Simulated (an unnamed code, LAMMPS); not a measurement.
**Relaxing Mg2+ triflate in dimethoxyethane and diethyl carbonate, from a frame at 300 K (101 atoms)**

Wanted: the relaxed structure of Mg2+ triflate in dimethoxyethane and diethyl carbonate, from a frame at 300 K (101 atoms) and its electronic structure.

Program: the unnamed code. Level of theory: Kohn-Sham DFT, PBE+D3(BJ), PAW (set soft_2), plane waves. Results are calculated unless marked as measured.

**1. Set-up**

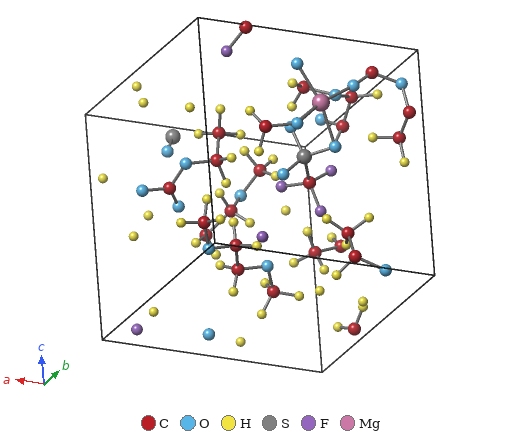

The starting structure, seen from a free direction (carbon red, oxygen blue, hydrogen yellow, sulfur grey, fluorine purple, magnesium pink). Bonds to atoms that aren't drawn are left out. Some periodic images of atoms are drawn too.

The cell holds 101 atoms: 24 C, 18 O, 50 H, 2 S, 6 F and 1 Mg. Its edges and angles: a = 10.575 Å, b = 10.575 Å, c = 10.575 Å, α = 90.0°, β = 90.0°, γ = 90.0°. 3 dimethoxyethane, 2 diethyl carbonate, 1 Mg2+, 2 triflate placed at random, at 1.16 g/cm³; overlaps pushed apart, then 10 ps at 550 K with divalent ions of Li, Roberts, Chakravorty and Merz (J. Chem. Theory Comput. 9, 2733 (2013)); MMFF94 bonds, angles, torsions, charges and radii (Halgren, J. Comput. Chem. 17, 490 (1996)) in harmonic and 12-6 forms; charges of ions scaled by 0.8. Snapshot after 30 ps at 300 K and fixed volume.

Before any run, some limits are plain. The network of contacts between molecules at the start is that of the classical potential that made the cell. The Brillouin zone is sampled at Γ only, in a cell whose shortest periodic width is 11 Å.

**2. Single point at the start**

The forces at the start show how far the geometry lies from a minimum of this functional.

input.yaml

```yaml
crystal:
  lattice:
    - [10.57534, 0.0, 0.0]
    - [0.0, 10.57534, 0.0]
    - [0.0, 0.0, 10.57534]
  atoms:
    - { symbol: C, position: [0.04109, 0.86576, 0.66225] }
    - { symbol: C, position: [0.05318, 0.98768, 0.72119] }
    - { symbol: O, position: [0.06891, 0.96883, 0.8538] }
    - { symbol: C, position: [0.19111, 0.95045, 0.8935] }
    [... 91 atom lines left out ...]
    - { symbol: O, position: [0.5325, 0.76542, 0.47293] }
    - { symbol: C, position: [0.33699, 0.62506, 0.52413] }
    - { symbol: F, position: [0.40686, 0.51622, 0.54388] }
    - { symbol: F, position: [0.29342, 0.62094, 0.40564] }
    - { symbol: F, position: [0.22788, 0.61514, 0.59711] }
    - { symbol: Mg, position: [0.4404, 0.95761, 0.72191] }
kpoints:
  mp_grid: { grid: [1, 1, 1] }
hamiltonian:
  xc: pbe
  dispersion: d3bj
scf:
  occupations: { method: fixed }
output:
  forces: true
  stress: true
  populations: true
  dos:
    method: { smearing: { sigma: 0.1 } }
    de: 0.1
    projected: { site_lists: { C: [C], F: [F], H: [H], Mg: [Mg], O: [O] } }
  eigenvalues: true
```

On the command line:

```
dft run input.yaml --threads 4 --pin off --max-ram 8192MiB --backend cpu --events-out ev --progress --plain --runs-dir out
```

Run time: 6.3 s. Hardware: 4 threads of Intel Xeon Platinum 8488C (Sapphire Rapids), shared host; peak memory 1.3 GiB; 23 s of CPU time.

Read from the output:

| Item | Value |
| --- | --- |
| free energy | -25605.8932 eV |
| free energy per atom | -253.5237 eV/atom |
| SCF cycles | 10 |
| pressure | 0.1534 GPa |
| r.m.s. force component | 0.8782 eV/Å |
| longest force | 4.97 eV/Å |
| Fermi energy | -0.5695 eV |
| gap (highest filled to lowest empty level) | 4.228 eV |
| spilling of the projection | 0.01399 |

The r.m.s. force component of 0.88 eV/Å and the pressure of 0.15 GPa set the starting point.

Neighbours are counted within 1.34 Å (H-C), 1.85 Å (C-C), 1.73 Å (C-O), 1.62 Å (C-F), 2.21 Å (C-S), 1.88 Å (O-S), 2.62 Å (O-Mg).

Length of the force by element and coordination:

```
element  coordination  atoms  mean length of the force (eV/Å)  spread  least  most
      C           all     24                             2.03   0.847  0.769  4.97
      C             3      2                             1.33   0.475  0.853  1.80
      C             4     22                             2.10   0.845  0.769  4.97
      F           all      6                             1.29   0.310  0.828  1.87
      H           all     50                            0.923   0.517  0.266  2.45
     Mg           all      1                             1.26       0   1.26  1.26
      O           all     18                             1.33   0.606  0.464  2.74
      O             1      4                             1.07   0.227  0.866  1.46
      O             2     12                             1.31   0.584  0.464  2.41
      O             3      2                             1.94   0.807   1.13  2.74
      S           all      2                             2.34   0.101   2.24  2.44
```

**3. Cell and atoms relaxed**

The cell is relaxed with the atoms, since the starting lattice needn't suit this functional.

input.yaml, the sections that differ from step 2:

```yaml
output:
  forces: true
relax:
  f_tol: 0.05
  max_steps: 200
  cell: {}
# crystal, kpoints, hamiltonian, scf: as in step 2
```

Elapsed: 3.9 min, on 4 threads; peak memory 1.3 GiB; 14 min of CPU time.

Step by step (22 of 60):

```
step  energy less that of the first step (eV)  largest force component (eV/Å)  pressure (GPa)  volume (Å³)
   1                                   0.0000                          4.2116            0.15      1182.72
   4                                  -3.8263                          0.6660           -0.19      1153.49
   7                                  -4.1926                          0.2262           -0.19      1128.04
   9                                  -4.2182                          0.7423           -0.60      1118.21
  12                                  -4.2910                          0.3416           -0.25      1120.56
  15                                  -4.3068                          0.0608           -0.07      1123.52
  18                                  -4.3282                          0.0694           -0.01      1120.51
  21                                  -4.3365                          0.0741           -0.08      1121.29
  23                                  -4.3516                          0.1223           -0.11      1119.48
  26                                  -4.3575                          0.1098            0.04      1121.73
  29                                  -4.3695                          0.1813           -0.12      1121.19
  32                                  -4.3796                          0.0661           -0.02      1121.97
  35                                  -4.3917                          0.0941           -0.05      1121.05
  38                                  -4.3961                          0.0415           -0.04      1121.42
  40                                  -4.3998                          0.0756           -0.09      1121.55
  43                                  -4.4035                          0.0629           -0.06      1121.54
  46                                  -4.2786                          0.0264           -0.20      1121.40
  49                                  -4.3052                          0.0361           -0.03      1090.89
  52                                  -4.3524                          0.1070            0.01      1077.07
  54                                  -4.3587                          0.0507           -0.07      1075.92
  57                                  -4.3306                          0.0329           -0.02      1068.26
  60                                  -4.3126                          0.0194            0.02      1066.93
```

Relaxation steps 9, 19, 27, 33 were tried and not accepted.

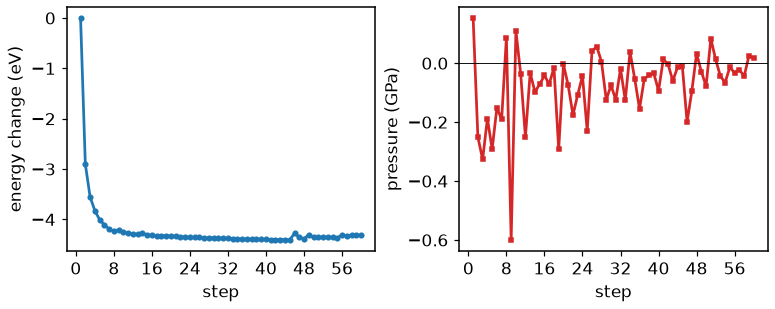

Energy and pressure along the relaxation.

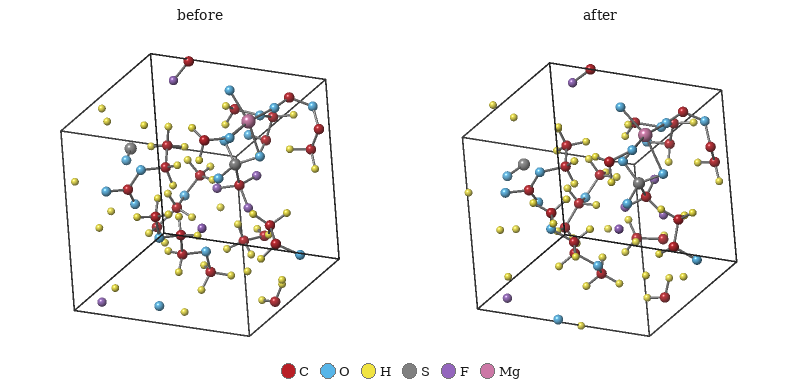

Before and after, at one scale. Bonds to atoms that aren't drawn are left out.

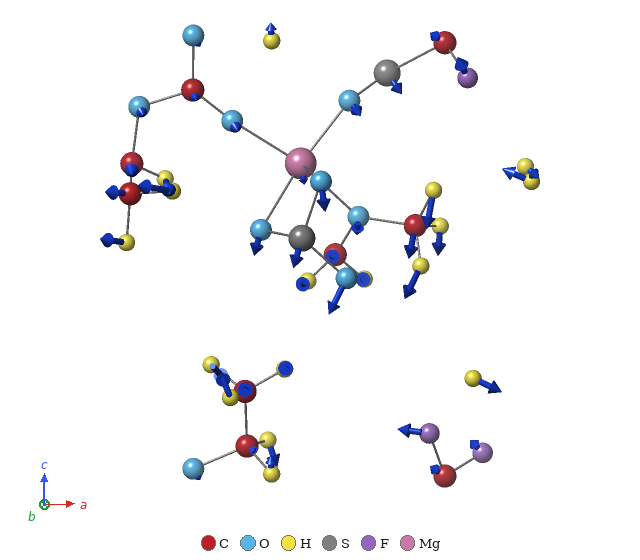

Displacements in the relaxation, scaled, measured against the changing cell; the longest in the cell stands for 2.06 Å. Drawn is a slice 4 Å thick, seen along the normal of the ac plane. Bonds to atoms that aren't drawn are left out.

```
     cell as run  before   after  change
           a (Å)  10.575  10.352  -2.1 %
           b (Å)  10.575  10.210  -3.5 %
           c (Å)  10.575  10.098  -4.5 %
           α (°)   90.00   90.05  +0.1 %
           β (°)   90.00   88.48  -1.7 %
           γ (°)   90.00   90.45  +0.5 %
volume (Å³/atom)   11.71   10.56  -9.8 %
```

The atoms that moved most (Å, as changes of fractional coordinates times the final cell):

```
atom      dx      dy      dz  length
 H17   0.546   1.882  -0.622   2.056
 H16  -0.191   1.738   0.618   1.855
 H27  -0.242  -1.321   1.107   1.741
 H48   1.195  -0.415  -1.094   1.673
  H9  -1.230  -1.089   0.293   1.669
 H12   0.064  -1.313  -0.393   1.372
  C8   0.101   1.365  -0.042   1.369
 H18   0.129   1.324  -0.086   1.333
```

The relaxation changed the energy by -42.7 meV/atom, and atoms moved by 0.86 Å r.m.s., 2.1 Å at most.

**4. Distances and neighbours after relaxation**

Bonds before and after, by the cutoffs listed below:

```
pair  bonds before  bonds after  mean before (Å)  mean after (Å)  spread before (Å)  spread after (Å)
 H-C            50           50            1.108           1.099              0.031             0.004
 C-C             7            7            1.518           1.512              0.038             0.008
 C-O            22           22            1.398           1.398              0.063             0.069
 C-F             6            6            1.354           1.347              0.029             0.005
 C-S             2            2            1.846           1.873              0.010             0.001
 O-S             6            6            1.460           1.470              0.012             0.020
O-Mg             6            6            2.034           2.114              0.094             0.108
```

Density 1.29 g/cm³, 10.56 Å³ an atom.

g(r), total and by pair (bins of 0.2 Å):

```
r (Å)  total   H-H    H-C   H-O   H-F   H-S  H-Mg
 1.00   2.52  0.00  10.70  0.00  0.00  0.00  0.00
 1.20   1.10  0.00   4.19  0.00  0.00  0.00  0.00
 1.40   1.34  0.00   0.00  0.00  0.00  0.00  0.00
 1.60   0.25  0.00   0.00  0.00  0.00  0.00  0.00
 1.80   1.10  4.30   0.00  0.00  0.00  0.00  0.00
 2.00   0.75  0.00   0.00  4.00  0.00  0.00  0.00
 2.20   0.96  0.26   2.42  0.39  0.00  0.00  0.00
 2.40   0.89  1.40   0.23  0.48  0.25  0.00  0.00
 2.60   1.21  1.91   1.03  1.64  0.62  0.00  0.00
 2.80   0.66  1.08   0.41  1.08  1.08  0.00  0.00
 3.00   0.82  1.33   0.62  0.68  0.47  0.00  0.00
 3.20   0.83  0.50   1.06  0.70  0.97  0.81  4.05
 3.40   0.80  0.74   1.09  0.70  0.72  1.48  0.72
 3.60   1.00  0.79   1.16  0.91  1.21  1.98  0.67
 3.80   0.98  1.06   0.95  0.75  1.09  1.50  1.19
 4.00   0.99  0.85   1.42  0.80  0.62  0.26  2.66
 4.20   1.16  1.16   0.96  1.12  1.85  0.96  1.00
 4.40   1.12  0.98   1.24  1.37  1.31  1.09  1.28
 4.60   1.10  1.32   0.77  1.41  0.99  0.80  0.39
 4.80   1.07  1.08   1.01  1.38  1.23  1.66  0.74
```

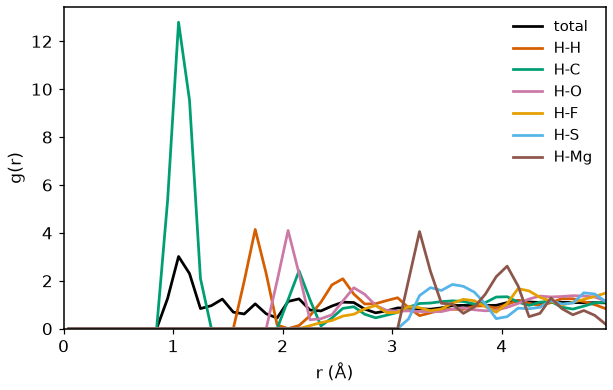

Pair distribution functions, lightly smoothed.

Bonds by pair of elements; cutoffs follow the first minimum of g(r), held within bounds set by covalent radii, and pairs that aren't listed don't count as bonded:

```
pair A-B  cutoff (Å)  bonds  mean length (Å)  spread (Å)  shortest (Å)  B about A  A about B
     H-C        1.34     50             1.10       0.004          1.09          1       2.08
     C-C        1.85      7             1.51       0.008          1.50      0.583      0.583
     C-O        1.73     22             1.40       0.069          1.22      0.917       1.22
     C-F        1.62      6             1.35       0.005          1.34       0.25          1
     C-S        2.21      2             1.87       0.001          1.87      0.083          1
     O-S        1.88      6             1.47        0.02          1.45      0.333          3
    O-Mg        2.73      6             2.11       0.108          1.99      0.333          6
```

How many atoms have how many bonded neighbours:

```
element  mean   1   2  3   4  6
      C  3.92   0   0  2  22  0
      F     1   6   0  0   0  0
      H     1  50   0  0   0  0
     Mg     6   0   0  0   0  1
      O  1.89   4  12  2   0  0
      S     4   0   0  0   2  0
```

Bond angles, per cent of each kind in bins of 5°:

```
angle (°)  H-C-H  H-C-O  C-C-H  O-Mg-O  C-C-O
    65–70    0.0    0.0    0.0     6.7    0.0
    70–75    0.0    0.0    0.0     0.0    0.0
    75–80    0.0    0.0    0.0     6.7    0.0
    80–85    0.0    0.0    0.0     6.7    0.0
    85–90    0.0    0.0    0.0    13.3    0.0
    90–95    0.0    0.0    0.0    20.0    0.0
   95–100    0.0    0.0    0.0    20.0    0.0
  100–105    0.0    5.3    0.0     6.7    0.0
  105–110   87.5   52.6   31.2     0.0   70.0
  110–115   12.5   42.1   68.8     0.0   30.0
  115–120    0.0    0.0    0.0     0.0    0.0
  120–125    0.0    0.0    0.0     0.0    0.0
  125–130    0.0    0.0    0.0     0.0    0.0
  130–135    0.0    0.0    0.0     0.0    0.0
  135–140    0.0    0.0    0.0     0.0    0.0
  140–145    0.0    0.0    0.0     0.0    0.0
  145–150    0.0    0.0    0.0     0.0    0.0
  150–155    0.0    0.0    0.0     0.0    0.0
  155–160    0.0    0.0    0.0     6.7    0.0
  160–165    0.0    0.0    0.0    13.3    0.0
```

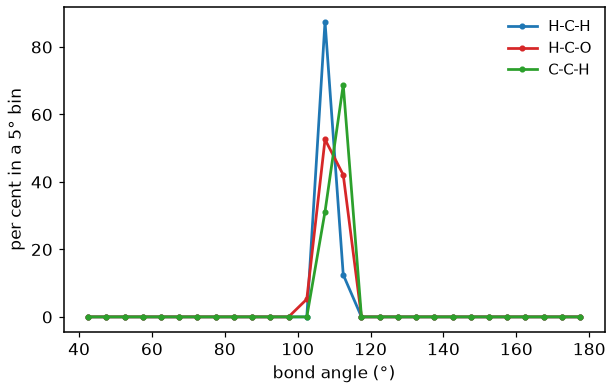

Distributions of the most common bond angles.

Bond angles (no mean is given where the spread exceeds 20°):

```
 angle  count  mean (°)  spread (°)
 H-C-H     40       109         0.9
 H-C-O     38       109           2
 C-C-H     32       111         1.2
O-Mg-O     15         -           -
 C-C-O     10       109         2.8
```

Bond length by coordination (bonds to H left out):

```
element  coordination  atoms  mean bond length (Å)
      C             3      2                  1.30
      C             4     22                  1.47
      O             1      4                  1.39
      O             2     12                  1.53
      O             3      2                  1.67
```

By these cutoffs 92 % of C atoms have 4, all F atoms have 1, all H atoms have 1 and all Mg atoms have 6 bonded neighbours. The H-C-H angle averages 109° with a spread of 0.9°.

(Continued in part 2 of 2.)

[Logs are printed without paths, hosts, clocks, repeated set-up lines and the standing remarks that a program may print on its own settings, such as how far it seeks lower states.]

[Hosts, paths, dates, database ids (printed as entryN), source tags and the programs' standing remarks are cut or masked in the printed files.]

[The MMFF94 radii named for the starting cell were scaled by 0.96; in molecules described by MMFF94, hydrogen bound to N, O or S took a small fixed 12-6 site in their place.]
